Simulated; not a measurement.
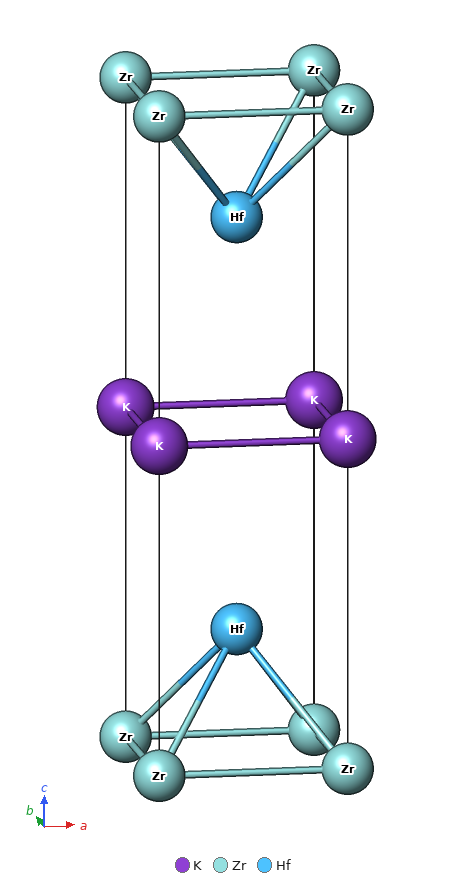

The figure gives a ball-and-stick picture of the atoms, viewed slightly off an axis. One conventional unit cell is framed, with atoms on its boundary repeated. Cell: a = 3.20 Å, b = 3.20 Å, c = 11.27 Å, α = 90.00°, β = 90.00°, γ = 90.00°.

The cell started as a structure type filled with these elements by a generator (whether the compound takes this form wasn't checked). Earlier steps of the study, as a rule a relaxation of our own, may have changed the cell and positions, so they can lie some per cent off the listed ones. It went into a calculation with the program.

> Describe the crystal.

Formula: KHf2Zr. Space group P4/mmm (No. 123), lattice primitive tetragonal. Counting shared atoms by their share gives 1 K, 2 Hf, 1 Zr, or 4 atoms. Each K atom is coordinated by four K in a square planar arrangement at about 3.2 Å. Zr bonds to eight Hf and four Zr in a cuboctahedral arrangement (about 3.1 Å to Hf, 3.2 Å to Zr). Hf is coordinated by four Zr and four Hf (about 3.1 Å to Zr, 3.2 Å to Hf). The bonds build K and Hf2Zr layers parallel to (001).

Results below were computed with an electronic-structure code, DFT PBE, scalar-relativistic, plane waves, PAW; the settings were plane-wave cutoff 420 eV, a 14×14×4 sampling of the Brillouin zone, Gaussian smearing of 0.1 eV, no spin polarisation.

> What is the band gap, if any?

A metal: bands cross the Fermi level.

> State the Bader charges by element.

K +0.56 e; Hf -0.49 e; Zr +0.42 e.

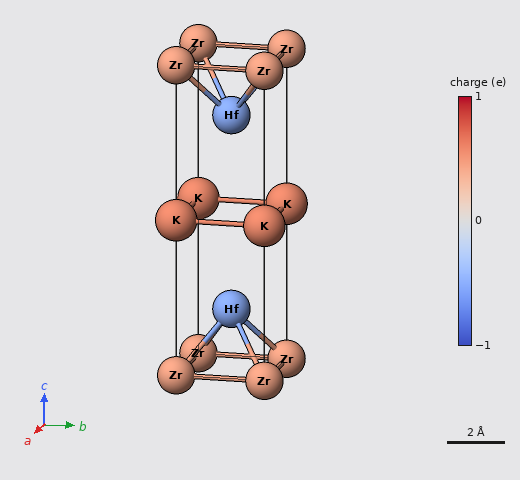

The atoms coloured by those charges. The run's cell of 4 atoms is drawn.

> Is the structure in equilibrium?

Yes. All forces vanish to within 0.01 eV/Å. The pressure is 0.0 GPa, close to zero.

The PBE single point behind this (4 atoms in its input) took 2.8 min on one thread of Intel Xeon Platinum 8175M (Skylake/Cascade Lake), with a peak memory of 0.83 GiB. Launch command: `dft run input.yaml --threads 1 --pin off --max-ram 2560MiB --backend cpu --events-out ev --progress --plain --runs-dir out`. The host was shared, so the time is rough. The program was a development build.
